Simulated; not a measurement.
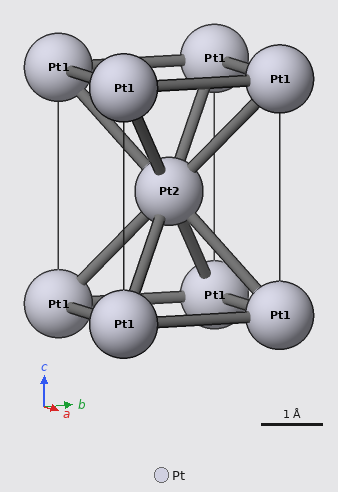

Fig. 1: The input geometry (ball-and-stick view of the reduced cell, seen slightly off an axis; atoms are numbered from 1 in the order of the input). Near neighbours in the crystal (not all of them lie inside the picture): Pt has 12 Pt at 2.78 to 2.81 Å.

Single-point calculation of Pt

System: Pt (I4/mmm, 2 atoms in the cell).
Method: DFT PBE, scalar-relativistic, plane waves, PAW, no spin polarisation.

The structure derives from a Materials Project entry. It belongs to a series of runs on one base structure; here: band edges of the strained film's bulk. Figures and captions count atoms from 1; the log counts them from 0 in places.

The input
```yaml
crystal:
  lattice:
    - [3.9364226028, 0.0, 0.0002197618]
    - [0.0, 3.9364226089, 0.0]
    - [-1.9680993336, 0.0, 2.0076474497]
  atoms:
    - { symbol: Pt, position: [0.0, 0.0, 0.0] }
    - { symbol: Pt, position: [0.5, 0.5, 0.0] }
basis:
  ecutwfc: 420
kpoints:
  mp_grid: { grid: [9, 9, 17] }
hamiltonian:
  xc: pbe
scf:
  occupations: { method: gaussian, width: 0.1 }
output:
  forces: true
  stress: true
  eigenvalues: true
```

Run on 4 threads of Arm Neoverse V2, 128 GiB of memory available, shared host.

Command:
```bash
dft run input.yaml --threads 4 --pin off --max-ram 8192MiB --backend cpu --events-out ev --progress --plain --runs-dir out
```

Output
```
Engine: dft, aarch64-unknown-linux-gnu
Pseudopotentials: kind: paw
Pseudopotential: Pt, paw, valence charge 18, recommended cutoff 420 eV (normal), Pt.paw
Functional definition: PBE
  parameter kappa = 0.804
  parameter beta = 0.06672455060314922
  exchange = pbe_x(kappa = kappa, mu = beta*pi^2/3)
  correlation = pbe_c(beta = beta)
Crystal: 2 atoms, lattice volume = 31.111 Å³
Basis set: ecut = 420 eV, 617 PW (Γ), exchange–correlation on 54×54×40 points (8 copies of the dense FFT grid, shifted against one another)
Bands: 22, of which v1, the nominal top of the filled ones, is band 18 counted from 1 (17 counted from 0)
Symmetry: 8 space group operations
Space group: C2/m (ITA 12), of the structure as read, at distance tolerance 3.1e-5 Å
k-points: 385 of 1377
Non-local potential: Pt, projectors of the file, l = 0: 3, l = 1: 2, l = 2: 2, l = 3: 1
PAW form: soft (Blöchl's): semilocal exchange-correlation on the pseudo side does not see the compensation charge
PAW one-centre angular grid: Pt, 590 points (default); XC on 64 Gauss nodes
Initial density: superposition of atomic densities (neutral atoms: chi_scale 0, normalization atom), corrected by the library's trained network
Initial wavefunctions: pseudopotential atomic-orbital guess
Functional: x = pbe(κ = 0.804, μ = 0.2195149727645171), c = pbe(β = 0.06672455060314922)
SCF iter   1: F=—  HF=-25046.033863 eV  |F-HF|=—  |Δ(HF+E_count)|=         —  Δρ=3.33e-3  dr2=5.95e-4  ethr=1.77e-3  ⟨swp⟩=4.9  Hψ=32348  notcnv=0
preconditioner: auto → Kerker (q_TF=auto, 2.795 Å⁻¹)  [metal: Δε(μ)=0.002 eV  Ē_g=9.078 eV  σ=0.100 eV  W_gap=0.01  n_scr=14 (ndim 8)  ℏωp=29.8 eV  f_vac=0.000  D(μ)=3.85/eV (n_scr^D=48)]
SCF iter   2: F=—  HF=-25046.036233 eV  |F-HF|=—  |Δ(HF+E_count)|=   2.37e-3  Δρ=1.83e-3  dr2=1.86e-4  ethr=1.65e-6  ⟨swp⟩=2.5  Hψ=18234  notcnv=0
SCF iter   3: F=—  HF=-25046.036573 eV  |F-HF|=—  |Δ(HF+E_count)|=   3.41e-4  Δρ=1.36e-4  dr2=1.65e-6  ethr=5.17e-7  ⟨swp⟩=2.0  Hψ=12299  notcnv=0
SCF iter   4: F=—  HF=-25046.036571 eV  |F-HF|=—  |Δ(HF+E_count)|=   2.78e-6  Δρ=4.59e-5  dr2=2.76e-7  ethr=4.59e-9  ⟨swp⟩=2.2  Hψ=13411  notcnv=0
iter 5 did not close the SCF: its close was put off for the readings that it lacked (scf_convergence_deferred on its scf_iter line)
SCF iter   5: F=-25046.036571 eV  HF=-25046.036571 eV  |F-HF|=7.28e-11  |Δ(HF+E_count)|=   2.13e-7  Δρ=7.88e-6  dr2=1.57e-8  ethr=7.67e-10  ⟨swp⟩=2.1  Hψ=11363  notcnv=0
SCF iter   6: F=-25046.036571 eV  HF=-25046.036571 eV  |F-HF|=1.31e-10  |Δ(HF+E_count)|=   1.38e-9  Δρ=2.63e-6  dr2=1.72e-9  ethr=4.37e-11  ⟨swp⟩=2.0  Hψ=26619  notcnv=0
SCF 1 converged in 6 iterations: F = -25046.036571 eV  dr2 = 1.72e-9
  greatest PAW one-centre occupation: 1.000 electrons in one spin orbital (limit 2), on the Pt atom at site 1 (counted from 0), in its partial waves of l = 0
SCF converged after 6 iterations
Free energy (F): -25046.036571 eV
Harris-Foulkes:  -25046.036571 eV  (|F-HF|=1.31e-10)
Internal energy: -25046.017298 eV  (E = F + TS)
E sigma→0 (E₀):  -25046.026934 eV
Entropy (-TS):   -0.019273 eV (-9.637 meV/atom)
Fermi energy:    22.452419 eV
--- Per-component energies (eV) ---
  E_band       = -285.458027
  E_kinetic    = 1274.452213
  E_local      = -3004.161335  (includes V_loc(G=0)·N_el)
  E_nonlocal   = 399.609426
  E_hartree    = 1113.349455
  E_xc         = -523.373637
  E_vxc        = -605.437021  (∫ρ·V_xc dr)
  E_paw        = -18907.823191  (= ΣΔE_a)
  E_vpaw       = -576.620325  (= ΣTr[D̂ρ^β])
  E_aug_tail   = 0.000411  (compensation charges beyond the density's cutoff)
  E_ewald      = -5398.070640
  E_smearing   = -0.019273  (= −TS)
  E_closure    = -0.000000  (closes the sum)
  Σ components = -25046.036571   (vs F -25046.036571, Δ=0.00e0)
--- Forces (eV/Å), atoms counted from 1 ---
  atom   1  Pt     0.00000000    -0.00000000     0.00000000
  atom   2  Pt    -0.00000000    -0.00000000     0.00000000
  max |Σ_I F_I| component: 1.26e-29 eV/Å
--- Stress (GPa, compression-positive) ---
        2.284854       0.000000       0.005069
        0.000000       2.032749       0.000000
        0.005069       0.000000      -0.002064
  P = ⅓ Tr σ = 1.4385 GPa (14.385 kbar)
--- Band table (eV; the first three rows and the last of 385) ---
  k-point 0: bands = ["-75.9368", "-75.8978", "-30.3528", "-30.1213", "-30.1088", "-29.9553", "-29.9499", "-29.9449", "12.5663", "15.7064", "16.1415", "18.6949", "18.9164", "18.9209", "20.7586", "21.0274", "22.4449", "22.8258", "23.0230", "24.4086", "31.1828", "33.5743"]
  k-point 1: bands = ["-75.9356", "-75.8978", "-30.3452", "-30.1291", "-30.1092", "-29.9691", "-29.9550", "-29.9500", "12.7428", "15.8329", "16.2541", "18.5856", "19.0083", "19.0127", "20.6305", "21.0713", "21.9087", "22.2422", "23.0233", "25.4211", "30.8255", "33.5302"]
  k-point 2: bands = ["-75.9321", "-75.8978", "-30.3235", "-30.1512", "-30.1099", "-30.0086", "-29.9695", "-29.9646", "13.2569", "16.1850", "16.5899", "18.2849", "19.2808", "19.2852", "20.2834", "20.6065", "21.1988", "21.6933", "23.0242", "26.9985", "30.2177", "33.0103"]
  k-point 384: bands = ["-75.9102", "-75.9079", "-30.3486", "-30.3345", "-30.0450", "-30.0279", "-30.0081", "-29.9966", "15.5287", "15.7329", "18.5416", "18.7096", "19.0470", "19.1138", "20.3162", "20.3600", "21.9583", "22.2836", "22.8492", "23.8236", "28.8294", "29.9585"]
```

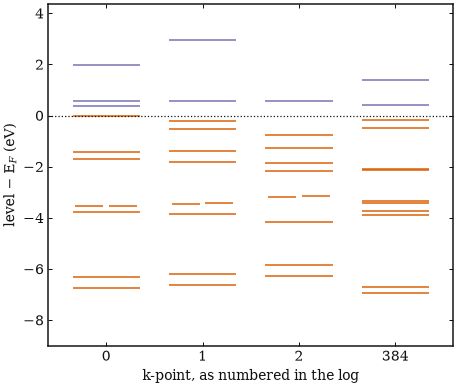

Fig. 2: Kohn–Sham levels near the Fermi level (dotted) at the few k-points that the log prints; levels within 0.02 eV of each other stand side by side. The system is metallic on the full mesh.

Summary

```json
{"quantity": "outcome", "value": "converged"}
{"quantity": "space group (tolerance 0.01 Å)", "value": "I4/mmm (139)"}
{"quantity": "electrons treated", "value": "36"}
{"quantity": "free energy", "value": "−25046.0366 eV"}
{"quantity": "Fermi energy", "value": "22.452 eV"}
{"quantity": "gap on the k-point mesh", "value": "none (metallic)"}
{"quantity": "pressure", "value": "1.44 GPa"}
{"quantity": "largest force (length of the vector)", "value": "under 0.001 eV/Å"}
{"quantity": "wall time", "value": "3.1 s (CPU time 12 s)"}
{"quantity": "peak memory", "value": "0.47 GiB"}
```

Notes

Spin–orbit coupling is left out, which matters for Pt.
